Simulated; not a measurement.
# TaO₃: a line through an energy map

One line of a two-coordinate grid on TaO3 (Pm-3m, No. 221; 4 atoms in the cell): normal strain along z is varied, at normal strain along x = −11.0 %.

Computed with an electronic-structure code (DFT PBEsol, scalar-relativistic, plane waves, PAW, unless a step's input says otherwise).

1 further run of the same task is left out (set aside as unsound or not needed). Runs told in other sessions of the task aren't counted.

## 1. The system as given

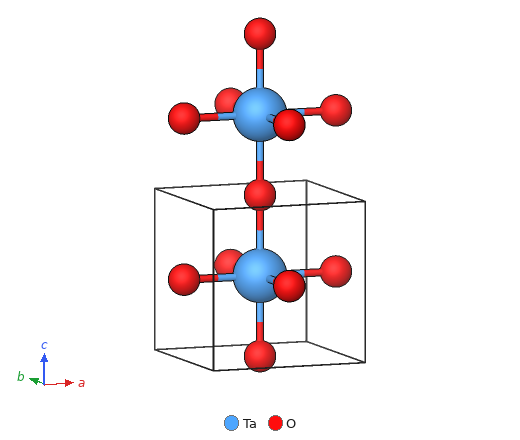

Start, viewed slightly off an axis; tantalum blue, oxygen red. 1×1×2 cells are drawn. Atoms on the faces are drawn again on the opposite ones.

Coordinates:

```
CELL_PARAMETERS angstrom
3.92202 0.00000 0.00000
0.00000 3.92202 0.00000
0.00000 0.00000 3.92202
ATOMIC_POSITIONS crystal
Ta 0.50000 0.50000 0.50000
O 0.00000 0.50000 0.50000
O 0.50000 0.50000 0.00000
O 0.50000 0.00000 0.50000
```

It goes back to an entry of the Materials Project, which need not be the stable form.

It is the result of an earlier relaxation at this level (volume 15.08 Å³/atom; gap on the mesh: none (metal), site moments up to 0.2 μB).

## 2. Plan of the line

The energy is mapped over two homogeneous strains (x along [1 0 0], y along [0 1 0], z along [0 0 1] of the conventional cell).

First coordinate, normal strain along x: 5 values from −11.0 %. Second coordinate, normal strain along z: 5 values from −15.0 %.

Nothing else is relaxed (symmetry fixes all fractional coordinates). Energies count from the relaxed crystal. Points are written as (first, second).

## 3. The run at (−11.0 %, −15.0 %)

Input file input.yaml:

```yaml
crystal:
  lattice:
    - [3.4906019057, 0.0, 0.0]
    - [0.0, 3.9220246131, 0.0]
    - [0.0, 0.0, 3.3337209211]
  atoms:
    - { symbol: Ta, position: [0.5, 0.5, 0.5] }
    - { symbol: O, position: [0.0, 0.5, 0.5], spin: 0.19 }
    - { symbol: O, position: [0.5, 0.5, 0.0], spin: 0.19 }
    - { symbol: O, position: [0.5, 0.0, 0.5], spin: 0.19 }
basis:
  ecutwfc: 520.0
kpoints:
  mp_grid: { grid: [10, 10, 10] }
hamiltonian:
  xc: pbesol
  pseudopotentials: { kind: paw, paw: { folder: soft_1 } }
scf:
  occupations: { method: gaussian, width: 0.15 }
output:
  forces: true
  stress: true
  eigenvalues: true
  populations: true
magnetization:
  spin_polarized: true
```

Command:

```bash
> dft run input.yaml --threads 2 --pin off --max-ram 4096MiB --backend cpu --events-out ev --progress --plain --runs-dir out
```

Standard output, cut to the lines that bear on the results:

```text
Warning: <dir> the record states the generating functional pbe (its physics header spells it `PBE`), which answers neither for hamiltonian.xc's functional nor for the pbesol family's — results may be inconsistent (PPs are generated against a specific XC)
[...]
Warning: RAYON_NUM_THREADS=2 ignored (pool sized by the plan → 2); use --threads N
[...]
Pseudopotentials: kind: paw
Pseudopotential: Ta, paw, valence charge 13, recommended cutoff 420 eV (normal), <dir>
Pseudopotential: O, paw, valence charge 6, recommended cutoff 420 eV (normal), <dir>
Functional definition: PBEsol
[...]
Crystal: 4 atoms, lattice volume = 45.639 Å³
Basis set: ecut = 520 eV, 1239 PW (Γ), exchange–correlation on 54×60×50 points (8 copies of the dense FFT grid, shifted against one another)
Bands: 20, of which v1, the nominal top of the filled ones, is band 16 counted from 1 (15 counted from 0)
Symmetry: 8 space group operations
Space group: Pmmm (ITA 47), of the structure as read, at distance tolerance 3.6e-5 Å
Magnetic group: BNS 47.249 (UNI 347), of the structure as read, at distance tolerance 3.6e-5 Å
k-points: 216 of 1000
[...]
Starting moments: Σ|m| = 0.57 μB on 3 of 4 sites
[...]
SCF iter   1: F=—  HF=-11477.519209 eV  |F-HF|=—  |Δ(HF+E_count)|=         —  Δρ=5.03e-2 (↑4.46e-2 ↓5.03e-2)  dr2=4.53e0  dr2_m=4.26e-2  M=0.149 μB ∫|m|=0.187 μB  β_m=0.30  ethr=3.10e-3  ⟨swp⟩=5.3  Hψ=39829  notcnv=0
[...]
spin=Collinear: Kerker preconditioning applied to the charge; magnetization (m = ρ↑ − ρ↓) channel mixes plain (no charge-response kernel on spin).
[...]
SCF converged after 14 iterations
Magnetization: 0.6938 μB (15.8469 up, 15.1531 down)
Absolute magnetization: 0.7568 μB (∫|ρ↑−ρ↓|, with the PAW one-centre terms)
Spin contamination: 0.0051 ħ² per cell (⟨S²⟩ above its minimum at these occupations)
Per-site moments (μB) at R_I (Å): [(-0.0018890981627828598, 0.6875799399768749), (0.17061182291771626, 0.7199366430506251), (0.09706584204339, 0.6875799399768749), (0.3587466022892165, 0.8089175764518751)]
Free energy (F): -11485.721506 eV
[...]
E sigma→0 (E₀):  -11485.706384 eV
Entropy (-TS):   -0.030245 eV (-7.561 meV/atom)
Fermi energy:    7.832282 eV
[...]
--- Forces (eV/Å), atoms counted from 1 ---
  atom   1  Ta    -0.00000000    -0.00000000     0.00000000
  atom   2  O      0.00000000     0.00000000     0.00000000
  atom   3  O      0.00000000    -0.00000000     0.00000000
  atom   4  O      0.00000000    -0.00000000     0.00000000
[...]
--- Stress (GPa, compression-positive) ---
      122.821968       0.000000       0.000000
        0.000000      17.177281       0.000000
        0.000000       0.000000     183.843438
  P = ⅓ Tr σ = 107.9476 GPa (1079.476 kbar)
--- Band table (eV; the first three rows and the last of 432) ---
  k-point 0 ↑: bands = ["-57.7418", "-25.7416", "-25.1415", "-24.4487", "-11.8890", "-10.8240", "-9.0972", "4.3736", "5.0183", "5.8523", "5.8850", "6.7589", "7.0564", "7.2830", "7.8896", "8.3867", "11.1861", "11.2597", "11.2826", "14.6224"]
[...]
--- Löwdin populations: 4 sites ---
  site symbol       q [e]    m [muB]
     0     Ta     11.4862    -0.0508
     1      O      6.4575     0.2004
     2      O      6.3584     0.1114
     3      O      6.5528     0.4354
  spilling = 0.004682 (of n_electrons = 31.000000)
```

It took 52 s on 2 threads of Arm Neoverse N1, shared host; peak memory 0.61 GiB.

On the map this point reads 1413 meV/atom.

## 4. Grid point (−11.0 %, −7.5 %)

input.yaml, as its differences from that of step 3:

```diff
@@ -4,3 +4,3 @@
     - [0.0, 3.9220246131, 0.0]
-    - [0.0, 0.0, 3.3337209211]
+    - [0.0, 0.0, 3.6278727671]
   atoms:
@@ -24,2 +24,6 @@
   populations: true
+  write_density: true
+  write_potential: true
+  elf: true
+  volumetric_format: npy
 magnetization:
```

Command:

```bash
> dft run input.yaml --threads 2 --pin off --max-ram 4096MiB --backend cpu --events-out ev --progress --plain --runs-dir out
```

Standard output, cut to the lines that bear on the results:

```text
Warning: <dir> the record states the generating functional pbe (its physics header spells it `PBE`), which answers neither for hamiltonian.xc's functional nor for the pbesol family's — results may be inconsistent (PPs are generated against a specific XC)
[...]
Warning: RAYON_NUM_THREADS=2 ignored (pool sized by the plan → 2); use --threads N
[...]
Pseudopotentials: kind: paw
Pseudopotential: Ta, paw, valence charge 13, recommended cutoff 420 eV (normal), <dir>
Pseudopotential: O, paw, valence charge 6, recommended cutoff 420 eV (normal), <dir>
Functional definition: PBEsol
[...]
Crystal: 4 atoms, lattice volume = 49.666 Å³
Basis set: ecut = 520 eV, 1331 PW (Γ), exchange–correlation on 54×60×54 points (8 copies of the dense FFT grid, shifted against one another)
Bands: 20, of which v1, the nominal top of the filled ones, is band 16 counted from 1 (15 counted from 0)
Symmetry: 8 space group operations
Space group: Pmmm (ITA 47), of the structure as read, at distance tolerance 3.7e-5 Å
[...]
Free energy (F): -11488.779688 eV
[...]
E sigma→0 (E₀):  -11488.763220 eV
Entropy (-TS):   -0.032935 eV (-8.234 meV/atom)
Fermi energy:    6.507655 eV
[...]
--- Forces (eV/Å), atoms counted from 1 ---
  atom   1  Ta    -0.00000000    -0.00000000     0.00000000
  atom   2  O      0.00000000     0.00000000     0.00000000
  atom   3  O      0.00000000    -0.00000000     0.00000000
  atom   4  O      0.00000000    -0.00000000     0.00000000
[...]
--- Stress (GPa, compression-positive) ---
      110.051876       0.000000       0.000000
        0.000000      12.151276       0.000000
        0.000000       0.000000      70.340659
  P = ⅓ Tr σ = 64.1813 GPa (641.813 kbar)
--- Band table (eV; the first three rows and the last of 432) ---
  k-point 0 ↑: bands = ["-59.1356", "-26.5492", "-26.1982", "-25.8721", "-12.2776", "-11.3559", "-10.4019", "3.5787", "4.0882", "4.6380", "5.0621", "5.4520", "5.6516", "5.9831", "6.3828", "6.5239", "10.0263", "10.0300", "10.0479", "13.4707"]
[...]
--- Löwdin populations: 4 sites ---
  site symbol       q [e]    m [muB]
     0     Ta     11.4295    -0.0647
     1      O      6.4261     0.2082
     2      O      6.4867     0.1941
     3      O      6.5223     0.4074
  spilling = 0.004369 (of n_electrons = 31.000000)
```

Run time: 54 s. Hardware: 2 threads of Arm Neoverse N1, shared host; peak memory 0.64 GiB.

Site by site:

```
atom  moment in the atom's sphere (μB)  Löwdin electrons
 Ta1                             -0.01             11.43
  O2                              0.18              6.43
  O3                              0.16              6.49
  O4                              0.34              6.52
```

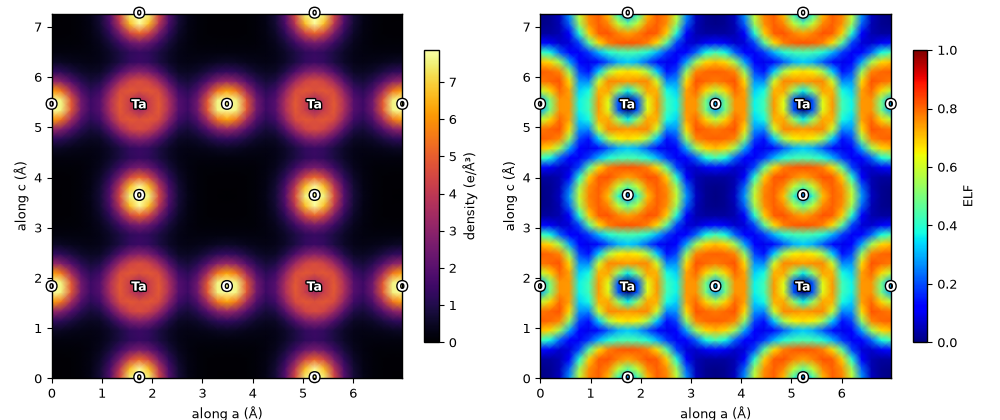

Density (left) and ELF (right) in a lattice plane of the grid's cell (edges 3.49 and 3.63 Å, at 0.500 of the third edge), which holds Ta and O. Only atoms in the plane are labelled; the density scale stops at 7.86 e/Å³. Both are smooth fields of the valence electrons: close to the nuclei they are not physical.

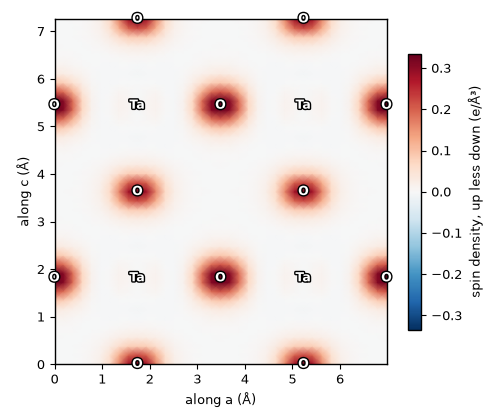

Spin density in a lattice plane of the grid's cell (edges 3.49 and 3.63 Å, at 0.500 of the third edge), which holds Ta and O.

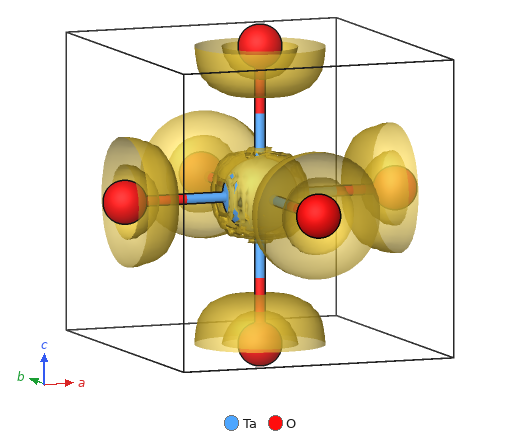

Surface of ELF = 0.76, drawn in one cell.

The highest ELF values outside the cores: 0.84 in the shell around O, 0.6 Å from O; 0.82 beside O, off the lines to its neighbours, 0.6 Å from O.

Energy on the map's scale: 648 meV/atom.

## 5. Point (−11.0 %, 0.0 %)

input.yaml, as its differences from that of step 4:

```diff
@@ -4,3 +4,3 @@
     - [0.0, 3.9220246131, 0.0]
-    - [0.0, 0.0, 3.6278727671]
+    - [0.0, 0.0, 3.9220246131]
   atoms:
@@ -24,6 +24,2 @@
   populations: true
-  write_density: true
-  write_potential: true
-  elf: true
-  volumetric_format: npy
 magnetization:
```

Command:

```bash
> dft run input.yaml --threads 2 --pin off --max-ram 4096MiB --backend cpu --events-out ev --progress --plain --runs-dir out
```

Standard output, cut to the lines that bear on the results:

```text
Warning: <dir> the record states the generating functional pbe (its physics header spells it `PBE`), which answers neither for hamiltonian.xc's functional nor for the pbesol family's — results may be inconsistent (PPs are generated against a specific XC)
[...]
Warning: RAYON_NUM_THREADS=2 ignored (pool sized by the plan → 2); use --threads N
[...]
Pseudopotentials: kind: paw
Pseudopotential: Ta, paw, valence charge 13, recommended cutoff 420 eV (normal), <dir>
Pseudopotential: O, paw, valence charge 6, recommended cutoff 420 eV (normal), <dir>
Functional definition: PBEsol
[...]
Crystal: 4 atoms, lattice volume = 53.693 Å³
Basis set: ecut = 520 eV, 1445 PW (Γ), exchange–correlation on 54×60×60 points (8 copies of the dense FFT grid, shifted against one another)
Bands: 20, of which v1, the nominal top of the filled ones, is band 16 counted from 1 (15 counted from 0)
Symmetry: 16 space group operations
Space group: P4/mmm (ITA 123), of the structure as read, at distance tolerance 3.8e-5 Å
[...]
Free energy (F): -11489.651845 eV
[...]
E sigma→0 (E₀):  -11489.637640 eV
Entropy (-TS):   -0.028410 eV (-7.103 meV/atom)
Fermi energy:    5.535586 eV
[...]
--- Forces (eV/Å), atoms counted from 1 ---
  atom   1  Ta     0.00000000    -0.00000000     0.00000000
  atom   2  O      0.00000000    -0.00000000    -0.00000000
  atom   3  O      0.00000000     0.00000000    -0.00000000
  atom   4  O      0.00000000     0.00000000     0.00000000
[...]
--- Stress (GPa, compression-positive) ---
       98.665464      -0.000000      -0.000000
       -0.000000       7.025469       0.000000
       -0.000000       0.000000       7.025469
  P = ⅓ Tr σ = 37.5721 GPa (375.721 kbar)
--- Band table (eV; the first three rows and the last of 252) ---
  k-point 0 ↑: bands = ["-60.5819", "-27.8906", "-27.2531", "-27.2531", "-13.2893", "-11.7093", "-11.2962", "2.6884", "2.6884", "3.8907", "4.2406", "4.2406", "4.7590", "4.9207", "4.9207", "5.4713", "8.8422", "8.8668", "8.8668", "12.3286"]
[...]
--- Löwdin populations: 4 sites ---
  site symbol       q [e]    m [muB]
     0     Ta     11.3832    -0.0997
     1      O      6.4323     0.2203
     2      O      6.5242     0.4121
     3      O      6.5242     0.4121
  spilling = 0.004390 (of n_electrons = 31.000000)
```

It took 37 s on 2 threads of Arm Neoverse N1, shared host; peak memory 0.53 GiB.

On the map this point reads 430 meV/atom.

## 6. The run at (−11.0 %, 7.5 %)

input.yaml, as its differences from that of step 5:

```diff
@@ -4,3 +4,3 @@
     - [0.0, 3.9220246131, 0.0]
-    - [0.0, 0.0, 3.9220246131]
+    - [0.0, 0.0, 4.2161764591]
   atoms:
@@ -24,2 +24,6 @@
   populations: true
+  write_density: true
+  write_potential: true
+  elf: true
+  volumetric_format: npy
 magnetization:
```

Command:

```bash
> dft run input.yaml --threads 2 --pin off --max-ram 4096MiB --backend cpu --events-out ev --progress --plain --runs-dir out
```

Standard output, cut to the lines that bear on the results:

```text
Warning: <dir> the record states the generating functional pbe (its physics header spells it `PBE`), which answers neither for hamiltonian.xc's functional nor for the pbesol family's — results may be inconsistent (PPs are generated against a specific XC)
[...]
Warning: RAYON_NUM_THREADS=2 ignored (pool sized by the plan → 2); use --threads N
[...]
Pseudopotentials: kind: paw
Pseudopotential: Ta, paw, valence charge 13, recommended cutoff 420 eV (normal), <dir>
Pseudopotential: O, paw, valence charge 6, recommended cutoff 420 eV (normal), <dir>
Functional definition: PBEsol
[...]
Crystal: 4 atoms, lattice volume = 57.720 Å³
Basis set: ecut = 520 eV, 1561 PW (Γ), exchange–correlation on 54×60×64 points (8 copies of the dense FFT grid, shifted against one another)
Bands: 20, of which v1, the nominal top of the filled ones, is band 16 counted from 1 (15 counted from 0)
Symmetry: 8 space group operations
Space group: Pmmm (ITA 47), of the structure as read, at distance tolerance 3.9e-5 Å
[...]
Free energy (F): -11489.438418 eV
[...]
E sigma→0 (E₀):  -11489.421427 eV
Entropy (-TS):   -0.033982 eV (-8.496 meV/atom)
Fermi energy:    4.809320 eV
[...]
--- Forces (eV/Å), atoms counted from 1 ---
  atom   1  Ta     0.00000000    -0.00000000     0.00000000
  atom   2  O      0.00000000     0.00000000     0.00000000
  atom   3  O      0.00000000    -0.00000000     0.00000000
  atom   4  O     -0.00000000    -0.00000000     0.00000000
[...]
--- Stress (GPa, compression-positive) ---
       89.536411       0.000000       0.000000
        0.000000       2.163951       0.000000
        0.000000       0.000000     -19.751401
  P = ⅓ Tr σ = 23.9830 GPa (239.830 kbar)
--- Band table (eV; the first three rows and the last of 432) ---
  k-point 0 ↑: bands = ["-61.8079", "-29.0122", "-28.4041", "-28.3507", "-14.0806", "-12.3297", "-11.8270", "1.6290", "1.9600", "3.2318", "3.3673", "3.4862", "3.9268", "3.9976", "4.0652", "4.6644", "7.7932", "7.8353", "7.8787", "10.4895"]
[...]
--- Löwdin populations: 4 sites ---
  site symbol       q [e]    m [muB]
     0     Ta     11.3422    -0.1126
     1      O      6.4498     0.1538
     2      O      6.5201     0.6166
     3      O      6.5488     0.3349
  spilling = 0.004487 (of n_electrons = 31.000000)
```

It took 58 s on 2 threads of Arm Neoverse N1, shared host; peak memory 0.7 GiB.

Per atom:

```
atom  moment in the atom's sphere (μB)  Löwdin electrons
 Ta1                             -0.02             11.34
  O2                              0.13              6.45
  O3                              0.53              6.52
  O4                              0.28              6.55
```

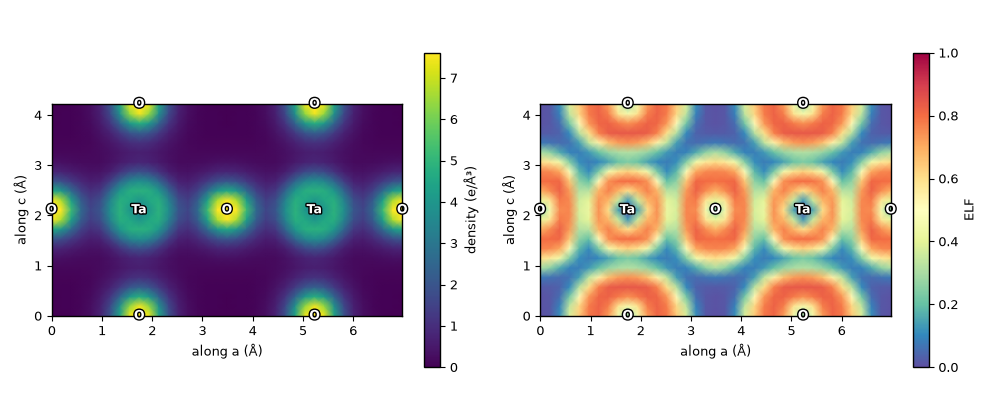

Density (left) and ELF (right) in a lattice plane of the grid's cell (edges 3.49 and 4.22 Å, at 0.500 of the third edge), which holds Ta and O. Only atoms in the plane are labelled; the density scale stops at 7.61 e/Å³. Both are smooth fields of the valence electrons: close to the nuclei they are not physical.

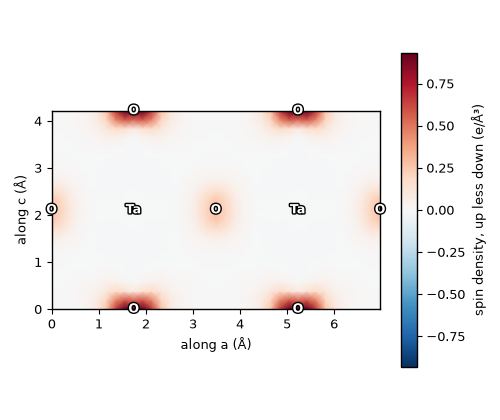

Spin density in a lattice plane of the grid's cell (edges 3.49 and 4.22 Å, at 0.500 of the third edge), which holds Ta and O.

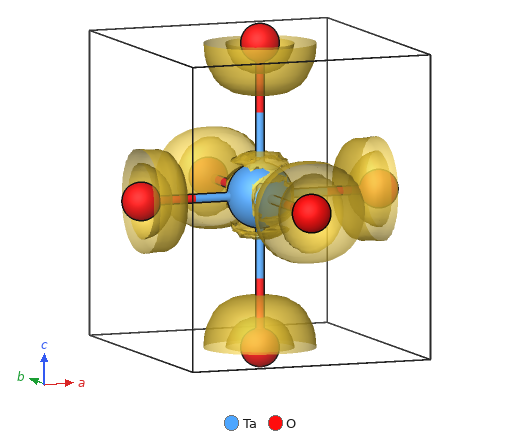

Surface of ELF = 0.78, drawn in one cell.

The highest ELF values outside the cores: 0.84 in the shell around O, 0.6 Å from O.

Energy on the map's scale: 484 meV/atom.

## 7. Point (−11.0 %, 15.0 %)

input.yaml, as its differences from that of step 6:

```diff
@@ -4,3 +4,3 @@
     - [0.0, 3.9220246131, 0.0]
-    - [0.0, 0.0, 4.2161764591]
+    - [0.0, 0.0, 4.5103283051]
   atoms:
@@ -24,6 +24,2 @@
   populations: true
-  write_density: true
-  write_potential: true
-  elf: true
-  volumetric_format: npy
 magnetization:
```

Command:

```bash
> dft run input.yaml --threads 2 --pin off --max-ram 4096MiB --backend cpu --events-out ev --progress --plain --runs-dir out
```

Standard output, cut to the lines that bear on the results:

```text
Warning: <dir> the record states the generating functional pbe (its physics header spells it `PBE`), which answers neither for hamiltonian.xc's functional nor for the pbesol family's — results may be inconsistent (PPs are generated against a specific XC)
[...]
Warning: RAYON_NUM_THREADS=2 ignored (pool sized by the plan → 2); use --threads N
[...]
Pseudopotentials: kind: paw
Pseudopotential: Ta, paw, valence charge 13, recommended cutoff 420 eV (normal), <dir>
Pseudopotential: O, paw, valence charge 6, recommended cutoff 420 eV (normal), <dir>
Functional definition: PBEsol
[...]
Crystal: 4 atoms, lattice volume = 61.747 Å³
Basis set: ecut = 520 eV, 1659 PW (Γ), exchange–correlation on 54×60×72 points (8 copies of the dense FFT grid, shifted against one another)
Bands: 20, of which v1, the nominal top of the filled ones, is band 16 counted from 1 (15 counted from 0)
Symmetry: 8 space group operations
Space group: Pmmm (ITA 47), of the structure as read, at distance tolerance 4.0e-5 Å
[...]
Free energy (F): -11488.808912 eV
[...]
E sigma→0 (E₀):  -11488.787096 eV
Entropy (-TS):   -0.043633 eV (-10.908 meV/atom)
Fermi energy:    4.237385 eV
[...]
--- Forces (eV/Å), atoms counted from 1 ---
  atom   1  Ta     0.00000000     0.00000000     0.00000000
  atom   2  O     -0.00000000     0.00000000     0.00000000
  atom   3  O      0.00000000     0.00000000     0.00000000
  atom   4  O      0.00000000     0.00000000     0.00000000
[...]
--- Stress (GPa, compression-positive) ---
       81.323101       0.000000       0.000000
        0.000000      -1.642472       0.000000
        0.000000       0.000000     -28.343372
  P = ⅓ Tr σ = 17.1124 GPa (171.124 kbar)
--- Band table (eV; the first three rows and the last of 432) ---
  k-point 0 ↑: bands = ["-62.8330", "-29.9578", "-29.3625", "-29.3576", "-14.7493", "-12.8700", "-12.3231", "0.8325", "1.3484", "2.6540", "2.6954", "2.7708", "3.2244", "3.3496", "3.3596", "4.0003", "6.8866", "6.9358", "7.0327", "8.4756"]
[...]
--- Löwdin populations: 4 sites ---
  site symbol       q [e]    m [muB]
     0     Ta     11.3083    -0.1074
     1      O      6.4670     0.0857
     2      O      6.5024     0.7854
     3      O      6.5795     0.2237
  spilling = 0.004603 (of n_electrons = 31.000000)
```

Wall time 62 s (2 threads of Arm Neoverse N1, shared host); peak memory 0.73 GiB.

Energy on the map's scale: 641 meV/atom.

(Part 1 of 2 ends here.)
